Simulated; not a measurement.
# Valence photoemission of 1T-MgBr₂ bilayer: which shell makes which peak

1T-MgBr₂ bilayer, a = 3.810 Å in the plane. Calculated with the PBEsol functional (a plane-wave cutoff of 420 eV and 12 × 12 × 1 k-points). Each shell's density of states is weighted with its atomic cross section and its angular factor (linearly polarised light, analyser at 0°) and broadened (Gaussian of 0.2 eV, Lorentzian of 0.1 eV growing by 0.03 eV per eV of depth). Atoms further below the surface count less.

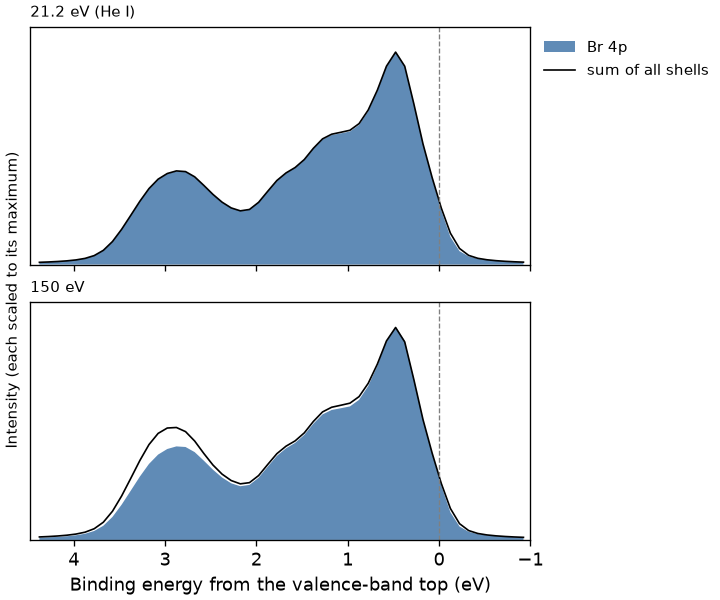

At 21.2 eV the plotted intensity is Br 4p alone. At 150 eV the plotted intensity is nearly all Br 4p (94 %). Another strong line lies outside the plot: Br 4s at 13.1 eV (with 150 eV photons).

Kohn–Sham levels stand in for ionisation energies here, which is an approximation.

Cost of the run (SCF, states at listed k-points, fields at the nuclei and DOS, PBEsol, MgBr2, 6 atoms, k-mesh 12×12×1, cutoff 420 eV): 8.8 s of wall time on 4 threads of Arm Neoverse V2, shared host.
